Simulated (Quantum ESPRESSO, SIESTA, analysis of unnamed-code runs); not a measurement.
**In_Ca in CaF2 (Fm-3m): how far do the levels depend on the k-points? (SIESTA)**

Question: at which Fermi levels does In_Ca in CaF2 (Fm-3m) change its charge, and how much of the answer depends on the k-points? The model is a cell of 81 host atoms with 1 Ca taken out and 1 In put in.

Calculated with SIESTA 5.4.2; SIESTA numerical-orbital DFT, PBEsol, DZP basis, PseudoDojo 0.4.1 potentials converted to PSML; charged supercells in a uniform background, point-charge correction with alignment at far sites.

## 1. Set-up

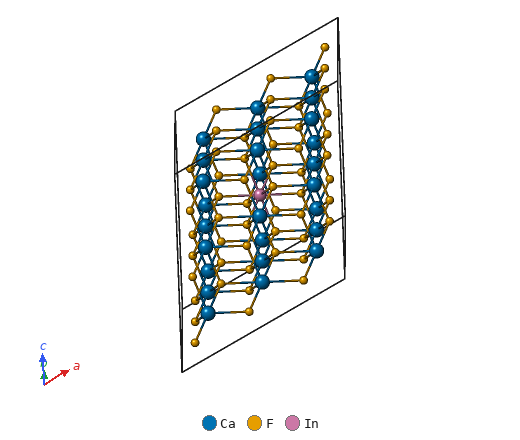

Start, viewed slightly off an axis; calcium blue, fluorine orange, indium pink.

The cell holds 81 atoms: 26 Ca, 54 F and 1 In. Its edges and angles: a = 11.690 Å, b = 11.690 Å, c = 11.690 Å, α = 60.0°, β = 60.0°, γ = 60.0°. It derives from CaF2 (space group Fm-3m). Nearest the centre at fractional (0.333, 0.667, 0.667): In52 at 0.00 Å, F23 at 2.39 Å, F51 at 2.39 Å, F17 at 2.39 Å, F27 at 2.39 Å, F41 at 2.39 Å, F45 at 2.39 Å, F14 at 2.39 Å.

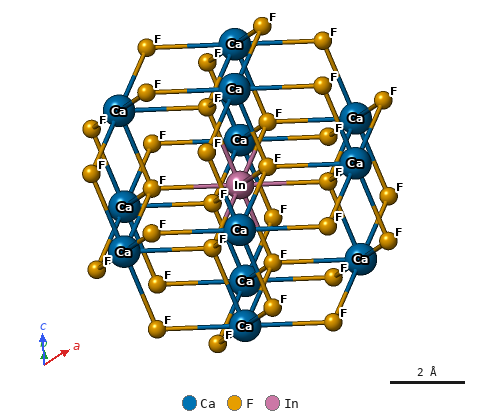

The atoms within 5 Å of the centre.

Structure file:

```xyz
81
Lattice="0.0005 8.2661 8.2661 8.2661 0.0005 8.2661 8.2661 8.2661 0.0005" Properties=species:S:1:pos:R:3 pbc="T T T"
Ca    0.0000    0.0000    0.0000
F     4.1332    4.1332    4.1332
F     1.3777    1.3777    1.3777
Ca    2.7554    2.7554    0.0002
F     6.8886    6.8886    4.1333
F     4.1331    4.1331    1.3779
Ca    5.5108    5.5108    0.0003
F     9.6439    9.6439    4.1335
F     6.8885    6.8885    1.3780
Ca    2.7554    0.0002    2.7554
F     6.8886    4.1333    6.8886
F     4.1331    1.3779    4.1331
Ca    5.5108    2.7555    2.7555
F     9.6439    6.8887    6.8887
F     6.8885    4.1333    4.1333
Ca    8.2661    5.5109    2.7557
F    12.3993    9.6441    6.8889
F     9.6439    6.8886    4.1334
Ca    5.5108    0.0003    5.5108
F     9.6439    4.1335    9.6439
F     6.8885    1.3780    6.8885
Ca    8.2661    2.7557    5.5109
F    12.3993    6.8889    9.6441
F     9.6439    4.1334    6.8886
Ca   11.0215    5.5111    5.5111
F    15.1547    9.6443    9.6443
F    12.3992    6.8888    6.8888
Ca    0.0002    2.7554    2.7554
F     4.1333    6.8886    6.8886
F     1.3779    4.1331    4.1331
Ca    2.7555    5.5108    2.7555
F     6.8887    9.6439    6.8887
F     4.1333    6.8885    4.1333
Ca    5.5109    8.2661    2.7557
F     9.6441   12.3993    6.8889
F     6.8886    9.6439    4.1334
Ca    2.7555    2.7555    5.5108
F     6.8887    6.8887    9.6439
F     4.1333    4.1333    6.8885
Ca    5.5109    5.5109    5.5109
F     9.6441    9.6441    9.6441
F     6.8886    6.8886    6.8886
Ca    8.2663    8.2663    5.5111
F    12.3995   12.3995    9.6443
F     9.6440    9.6440    6.8888
Ca    5.5109    2.7557    8.2661
F     9.6441    6.8889   12.3993
F     6.8886    4.1334    9.6439
Ca    8.2663    5.5111    8.2663
F    12.3995    9.6443   12.3995
F     9.6440    6.8888    9.6440
In   11.0217    8.2664    8.2664
F    15.1549   12.3996   12.3996
F    12.3994    9.6442    9.6442
Ca    0.0003    5.5108    5.5108
F     4.1335    9.6439    9.6439
F     1.3780    6.8885    6.8885
Ca    2.7557    8.2661    5.5109
F     6.8889   12.3993    9.6441
F     4.1334    9.6439    6.8886
Ca    5.5111   11.0215    5.5111
F     9.6443   15.1547    9.6443
F     6.8888   12.3992    6.8888
Ca    2.7557    5.5109    8.2661
F     6.8889    9.6441   12.3993
F     4.1334    6.8886    9.6439
Ca    5.5111    8.2663    8.2663
F     9.6443   12.3995   12.3995
F     6.8888    9.6440    9.6440
Ca    8.2664   11.0217    8.2664
F    12.3996   15.1549   12.3996
F     9.6442   12.3994    9.6442
Ca    5.5111    5.5111   11.0215
F     9.6443    9.6443   15.1547
F     6.8888    6.8888   12.3992
Ca    8.2664    8.2664   11.0217
F    12.3996   12.3996   15.1549
F     9.6442    9.6442   12.3994
Ca   11.0218   11.0218   11.0218
F    15.1550   15.1550   15.1550
F    12.3995   12.3995   12.3995
```

Screening for the image-charge correction: ε∞ = 2.32, ε0 = 8.09, from a response run on this crystal (DFPT, PBEsol, Quantum ESPRESSO) at that run's own cell.

The cell's shortest repeat is 11.7 Å.

The primitive cell was relaxed at this level beforehand, to 41.83 Å³.

The defect-free supercell was relaxed beforehand, from displaced atoms: they ended at most 0.01 Å from the sites they started about, so the symmetric structure holds.

## 2. Band edges

Levels are counted from the valence top, which comes from the unit cell, dense mesh; the energy of the host comes from the defect-free supercell at the defects' own k-points, so that the host's part of the sampling error cancels.

File host.fdf:

```
SystemName                      CaF2
SystemLabel                     host
NumberOfSpecies                 2
NumberOfAtoms                   3
%block ChemicalSpeciesLabel
  1   20 Ca
  2    9 F
%endblock ChemicalSpeciesLabel
LatticeConstant                 1.0 Ang
%block LatticeVectors
     0.000158000     2.755377000     2.755377000
     2.755377000     0.000158000     2.755377000
     2.755377000     2.755377000     0.000158000
%endblock LatticeVectors
AtomicCoordinatesFormat         Fractional
%block AtomicCoordinatesAndAtomicSpecies
     0.000000000     0.000000000     0.000000000  1
     0.750001270     0.750001270     0.750001270  2
     0.249998730     0.249998730     0.249998730  2
%endblock AtomicCoordinatesAndAtomicSpecies
%block kgrid.MonkhorstPack
   10   0   0  0.00
    0  10   0  0.00
    0   0  10  0.00
%endblock kgrid.MonkhorstPack
XC.Functional                   GGA
XC.Authors                      PBEsol
PAO.BasisSize                   DZP
PAO.EnergyShift                 0.005 Ry
Mesh.Cutoff                     300 Ry
OccupationFunction              FD
ElectronicTemperature           0.01 eV
MaxSCFIterations                150
SCF.MustConverge                true
SCF.Mixer.Method                Pulay
SCF.Mixer.Weight                0.2
SCF.Mixer.History               10
SCF.DM.Tolerance                1.0e-4
SCF.H.Tolerance                 1.0e-3 eV
WriteForces                     true
Charge.Mulliken                 end
```

Run with:

```console
OMP_NUM_THREADS=1 siesta host.fdf > host.out
```

Log:

```text
Version         : 5.4.2

                           ***********************
                           *  WELCOME TO SIESTA  *
                           ***********************

[...]
reinit: Reading from file host.fdf

reinit: -----------------------------------------------------------------------
reinit: System Name: CaF2
reinit: -----------------------------------------------------------------------
reinit: System Label: host
reinit: -----------------------------------------------------------------------

initatom: Reading input for the pseudopotentials and atomic orbitals ----------
Species number:   1 Atomic number:   20 Label: Ca
Species number:   2 Atomic number:    9 Label: F

[... pseudopotential checks and orbital generation ...]

prinput: Basis input

PAO.BasisType split

%block ChemicalSpeciesLabel
    1   20 Ca                      # Species index, atomic number, species label
    2    9 F                       # Species index, atomic number, species label
%endblock ChemicalSpeciesLabel

%block PAO.Basis                 # Define Basis set
# WARNING: This information might be incomplete!
[...]
(Free)E + p*V (eV/cell)    -2393.3425
Target enthalpy (eV/cell)    -2393.3385
[...]
siesta: Final energy (eV):
siesta:  Band Struct. =    -510.388188
siesta:       Kinetic =    1243.194237
siesta:       Hartree =     615.950871
siesta:         Exch. =    -461.727381
siesta:         Corr. =     -33.750327
siesta:   Exch.-corr. =    -495.477708
siesta:  Ion-electron =   -2459.297160
siesta:       Ion-ion =   -1297.708697
siesta:         Total =   -2393.338457
siesta:         Fermi =      -6.660016
[...]
siesta: Stress tensor (static) (eV/Ang**3):
siesta:     0.000095   -0.000019   -0.000019
siesta:    -0.000019    0.000095   -0.000019
siesta:    -0.000019   -0.000019    0.000095
[...]
siesta: Cell volume =         41.834610 Ang**3
[...]
siesta: Pressure (static):
siesta:                Solid            Molecule  Units
siesta:          -0.00000104         -0.00000112  Ry/Bohr**3
siesta:          -0.00009549         -0.00010248  eV/Ang**3
siesta:          -0.15299696         -0.16419789  kBar
[...]
mulliken: Qtot =       24.000

Mulliken Atomic Populations:
Atom #   charge [q] valence [e]  Species
     1     1.298671    8.701329  Ca
     2    -0.649335    7.649335  F
     3    -0.649335    7.649335  F
 Total     0.000000

Job completed
```

It took 15 s on 1 MPI rank of Arm Neoverse V1, shared host; peak memory 0.19 GiB.

The gap at this level is 6.52 eV.

Test of the sampling: at one point at (¼, ¼, ¼) the host's energy lies 1 meV an atom below its value on the primitive cell's dense mesh, close enough for the relaxations.

(Continued in part 2 of 3.)

[Logs are printed without paths, hosts, clocks, repeated set-up lines and the standing remarks that a program may print on its own settings, such as how far it seeks lower states.]

[Hosts, paths, dates, database ids (printed as entryN), source tags and the programs' standing remarks are cut or masked in the printed files.]

[For some hosts the program warned that the k-mesh of the response run may be too coarse for force constants and the static dielectric constant; such warnings are not shown here.]

[Charge tables in the logs are Mulliken or Hirshfeld populations, whose sizes and signs can differ; where basis functions stand at a vacancy, SIESTA counts their charge against the missing atom's valence.]

[In relaxation paths of CP2K, step 0 can be the structure after the first move, since the trajectory file begins there, and the last row can be the final structure solved once more.]

[This study's Quantum ESPRESSO runs used version 7.5.]
